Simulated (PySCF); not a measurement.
**triplet CHNO: levels of theory compared**

Aim: a comparison of 6 runs (U-r2SCAN/STO-3G, U-wB97X-V/STO-3G, UM06-2X/STO-3G, UPBE0/STO-3G, NEVPT2(4,4)/STO-3G, UCCSDT/STO-3G) of triplet CHNO. Input form: a Python script.

The results are computed with PySCF 2.14.0.

5 further runs of the same task are left out: 5 set aside as unsound or not needed.

**Experimental background.**

Double ionization of gaseous HNCO, studied in an effusive jet by photoelectron–photoelectron coincidence at a photon energy of 40.8 eV, sets in at 32.2 ± 0.2 eV and peaks at 32.8 ± 0.3 eV [1]. The peak is reported as the vertical energy, and is therefore the figure to set beside a calculation at the neutral geometry. With the help of a calculation, the band is assigned to the ³A″ ground state of HNCO²⁺, formed by removing one electron each from the 2a″ and 9a′ orbitals [1]. The vertical triple ionization energy is 65 ± 1 eV, derived from spectral onsets in multi-electron coincidence measurements involving C 1s hole and core–valence states [1].

Infrared bands of the monomer isolated in solid argon at 10 K lie at 3511.5 cm⁻¹ (N–H stretch, in a region containing a Fermi resonance doublet), 770.0 cm⁻¹ (HNC bend) and 573.5 cm⁻¹ (NCO bend) [4]. The antisymmetric NCO stretch is at 2259.0 cm⁻¹ [3][4]. For the N–H stretch, anharmonicity places the observed fundamental well below the harmonic frequency, and the argon matrix lowers it by roughly a further 30 cm⁻¹ from the gas-phase position.

A pure HNCO multilayer on gold at 17 K, examined by reflection–absorption infrared spectroscopy, absorbs at 2240 cm⁻¹ (N=C=O asymmetric stretch) and at 3231, 3362 and 3554 cm⁻¹, all three assigned to N–H stretching [2]. These bands belong to the molecular solid and not to the free molecule; hydrogen bonding probably accounts for the two lower N–H positions. The 3554 cm⁻¹ band lies above that of the argon-isolated monomer, which is unusual for a hydrogen-bonded N–H stretch and makes its assignment doubtful.

Sources

[1] "Double and triple ionization of isocyanic acid" (2019, arXiv:1908.11441)
[2] "Hydrogenation at low temperatures does not always lead to saturation: the case of HNCO" (2015, arXiv:1502.03282)
[3] "Structure and IR Spectroscopic Properties of HNCO Complexes with SO2 Isolated in Solid Argon" (2021, doi:10.3390/molecules26216441)
[4] "Experimental FTIR-MI and Theoretical Studies of Isocyanic Acid Aggregates" (2023, doi:10.3390/molecules28031430)

The runs below aren't set against these values.

## Step 1: The system as given

The species is CHNO (4 atoms), meant as a triplet with charge 0. SMILES of the parent species: `N=C=O`. The shape is that of a PBE0-D4/def2-TZVP optimisation. That shape belongs to the parent species and isn't relaxed for this state.

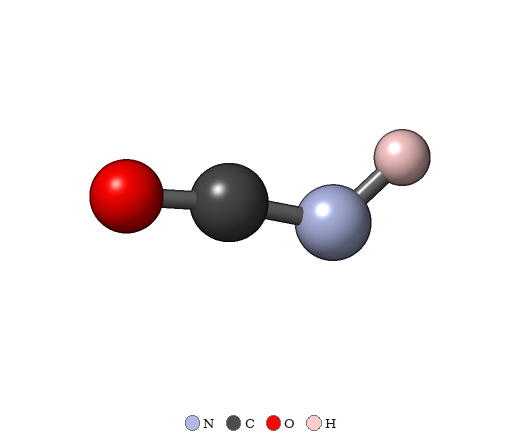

Viewed from a chosen angle; nitrogen light blue, carbon dark grey, oxygen red, hydrogen pink.

## Step 2: A single-point energy at U-r2SCAN/STO-3G (run 1)

Input file input.xyz:

```xyz
4

N      0.505000    -0.390800    -0.422600
C     -0.462300     0.160800     0.046400
O     -1.461800     0.645200     0.383400
H      1.419000    -0.415200    -0.007200
```

Input file input.py:

```python
from pyscf import gto, dft

molecule = gto.Mole()
molecule.atom = 'input.xyz'
molecule.verbose = 3
molecule.spin = 2
molecule.max_memory = 1860
molecule.basis = 'sto-3g'
molecule.build()

myscf = dft.UKS(molecule, xc='r2scan')
myscf.grids.level = 5
myscf.conv_tol = 1e-10
myscf.kernel()
if not myscf.converged:
    myscf = myscf.newton().run(myscf.mo_coeff, myscf.mo_occ)

e_tot = myscf.e_tot
print('E = %.10f Eh' % e_tot)
```

Command:

```sh
$ OMP_NUM_THREADS=1 python input.py
```

Output:

```text
WARN: HOMO 0.0350294752571145 >= LUMO -0.283651201382509

WARN: HOMO 0.100179574762006 >= LUMO -0.0969637500736553

WARN: HOMO 0.061471659982238 >= LUMO -0.122977634201808

WARN: HOMO 0.0652326567427858 >= LUMO -0.134595397163528

WARN: HOMO 0.0600485332600479 >= LUMO -0.132212790813507

WARN: HOMO 0.0616143866223723 >= LUMO -0.129180371377037

WARN: HOMO 0.061281761303946 >= LUMO -0.128813506388857

WARN: HOMO 0.0613388268506062 >= LUMO -0.128804613243692

WARN: HOMO 0.0613385113789645 >= LUMO -0.128816080155041

WARN: HOMO 0.0613386180090491 >= LUMO -0.128816353788051

WARN: HOMO 0.0613383770434668 >= LUMO -0.128816591405033

WARN: HOMO 0.0613385689817312 >= LUMO -0.128816435655086

WARN: HOMO 0.0613387674497128 >= LUMO -0.128816232443715

WARN: HOMO 0.0613387754122741 >= LUMO -0.128816149735331

converged SCF energy = -166.106673406289  <S^2> = 2.0191418  2S+1 = 3.0127342
E = -166.1066734063 Eh
```

Wall time 5.4 s (1 thread of Arm Neoverse V2, shared host); peak memory 0.2 GiB.

## Step 3: A single-point energy at U-wB97X-V/STO-3G (run 2)

Input file input.py:

```python
from pyscf import gto, dft

mol = gto.Mole()
mol.atom = [
    ('N', (0.505000, -0.390800, -0.422600)),
    ('C', (-0.462300, 0.160800, 0.046400)),
    ('O', (-1.461800, 0.645200, 0.383400)),
    ('H', (1.419000, -0.415200, -0.007200)),
]
mol.charge = 0
mol.spin = 2
mol.basis = 'sto-3g'
mol.max_memory = 1860
mol.verbose = 3
mol.build()

mf = dft.UKS(mol)
mf.xc = 'wb97x-v'
mf.grids.level = 5
mf.conv_tol = 1e-10
mf.nlcgrids.level = 1
mf.kernel()
if not mf.converged:
    mf = mf.newton().run(mf.mo_coeff, mf.mo_occ)

energy = mf.e_tot
print('E = %.10f Eh' % energy)
```

Command:

```sh
$ OMP_NUM_THREADS=1 python input.py
```

Output:

```text
WARN: HOMO 0.115146006454258 >= LUMO -0.284819180528842

converged SCF energy = -166.126390947047  <S^2> = 2.0259807  2S+1 = 3.0172707
E = -166.1263909470 Eh
```

Run time: 14 s. Hardware: 1 thread of Arm Neoverse V2, shared host; peak memory 0.19 GiB.

Run 3 isn't shown in full; the table further down has it.

## Step 4: A single-point energy at UPBE0/STO-3G (run 4)

Input file calc.py:

```python
from pyscf import gto, dft

mol = gto.Mole()
mol.atom = '''
N    0.505000  -0.390800  -0.422600
C   -0.462300   0.160800   0.046400
O   -1.461800   0.645200   0.383400
H    1.419000  -0.415200  -0.007200
'''
mol.spin = 2
mol.verbose = 3
mol.max_memory = 1860
mol.basis = 'sto-3g'
mol.build()

myscf = dft.UKS(mol)
myscf.xc = 'pbe0'
myscf.grids.level = 5
myscf.conv_tol = 1e-10
myscf.kernel()
if not myscf.converged:
    myscf = myscf.newton().run(myscf.mo_coeff, myscf.mo_occ)

etot = myscf.e_tot
print('E(%s) = %.9f' % ('PBE0', etot))
```

Command:

```sh
$ OMP_NUM_THREADS=1 python calc.py
```

Output:

```text
WARN: HOMO 0.0581953129371109 >= LUMO -0.285289364237967

WARN: HOMO 0.0534714202119364 >= LUMO -0.0779897626565658

WARN: HOMO 0.0146567482769606 >= LUMO -0.0920262176556961

WARN: HOMO 0.0173022096718376 >= LUMO -0.0994203473215061

WARN: HOMO 0.0133556244096333 >= LUMO -0.0935409848643194

WARN: HOMO 0.0147036987950289 >= LUMO -0.0906469379461863

WARN: HOMO 0.0143691806524018 >= LUMO -0.0907484829049672

WARN: HOMO 0.0144299639792105 >= LUMO -0.0908077292360636

WARN: HOMO 0.0144201078814221 >= LUMO -0.0908112173929407

WARN: HOMO 0.0144180590172929 >= LUMO -0.0908126982736961

WARN: HOMO 0.0144177667245085 >= LUMO -0.0908124822476242

WARN: HOMO 0.0144177606358409 >= LUMO -0.090812484916529

converged SCF energy = -166.0044302847  <S^2> = 2.0238749  2S+1 = 3.0158746
E(PBE0) = -166.004430285
```

Wall time 2.9 s (1 thread of Arm Neoverse V2, shared host); peak memory 0.19 GiB.

Run 5 isn't shown in full; the table further down has it.

## Step 5: A single-point energy at UCCSDT/STO-3G (run 6)

Input file calc.py:

```python
from pyscf import gto, scf, cc

system = gto.Mole()
system.atom = '''
N    0.505000  -0.390800  -0.422600
C   -0.462300   0.160800   0.046400
O   -1.461800   0.645200   0.383400
H    1.419000  -0.415200  -0.007200
'''
system.charge = 0
system.spin = 2
system.basis = 'sto-3g'
system.max_memory = 1860
system.verbose = 3
system.build()

calc0 = scf.UHF(system)
calc0.conv_tol = 1e-10
calc0.kernel()
if not calc0.converged:
    calc0 = calc0.newton().run(calc0.mo_coeff, calc0.mo_occ)

mycc = cc.CCSDT(calc0, frozen=3)
mycc.kernel()
etot = mycc.e_tot
print('E(%s) = %.9f' % ('CCSDT', etot))
```

Command:

```sh
$ OMP_NUM_THREADS=1 python calc.py
```

Output:

```text
WARN: HOMO 0.198390083402789 >= LUMO -0.274420581234944

converged SCF energy = -165.334247246365  <S^2> = 2.149901  2S+1 = 3.0983227
_make_eris_incore_UCCSDT

WARN: A large `blksize_v_aaa` is being used, which may cause large memory consumption
      for storing contraction intermediates. If memory is sufficient, consider using
      `pyscf.cc.uccsdt_highm.UCCSDT` instead.

WARN: A large `blksize_v_aab` is being used, which may cause large memory consumption
      for storing contraction intermediates. If memory is sufficient, consider using
      `pyscf.cc.uccsdt_highm.UCCSDT` instead.

UCCSDT converged
E(UCCSDT) = -165.4859979067397   E_corr = -0.1517506603742934
E_corr(same-spin) = -0.0320239671969218
E_corr(oppo-spin) = -0.119726693177372
E(CCSDT) = -165.485997907
```

It took 2.8 s on 1 thread of Arm Neoverse V2, shared host; peak memory 0.11 GiB.

## Step 6: All runs side by side

| run | level | nlc grid | integration grid | energy (Eh) | dipole moment (D) of the reference | ⟨S²⟩ | wall time |
| --- | --- | --- | --- | --- | --- | --- | --- |
| 1 | U-r2SCAN/STO-3G | – | 5 | -166.106673 | 1.45 | 2.019 | 5.4 s |
| 2 | U-wB97X-V/STO-3G | 1 | 5 | -166.126391 | 1.49 | 2.026 | 14 s |
| 3 | UM06-2X/STO-3G | – | 5 | -166.154998 | 1.53 | 2.021 | 4.8 s |
| 4 | UPBE0/STO-3G | – | 5 | -166.004430 | 1.49 | 2.024 | 2.9 s |
| 5 | NEVPT2(4,4)/STO-3G | – | – | -165.458812 | 2.00 | – | 0.68 s |
| 6 | UCCSDT/STO-3G | – | – | -165.485998 | 1.56 | 2.150 | 2.8 s |

## Step 7: Outcome

```
                                                         quantity          value
                                              run 6: total energy  -165.48600 Eh
                      run 6: dipole moment (Hartree–Fock density)         1.56 D
run 6: HOMO energy (Hartree–Fock orbitals) (highest over α and β)       -3.72 eV
 run 6: LUMO energy (Hartree–Fock orbitals) (lowest over α and β)        4.46 eV
               run 6: correlation energy (3 core orbitals frozen)     -151.8 mEh
                         run 6: ⟨S²⟩ of the reference determinant          2.150
                                             run 6: T1 diagnostic          0.031
```

Over runs 1, 2, 3, 4 the dipole moment (its size) runs from 1.45 D (U-r2SCAN/STO-3G) to 1.53 D (UM06-2X/STO-3G). Totals of different functionals can't be ranked against each other. In runs 1, 2, 3, 4, 5, 6 the basis is minimal, so the values are rough. Spin contamination of the reference: run 6 ⟨S²⟩ = 2.15. All runs together took 30 s, the longest 14 s.
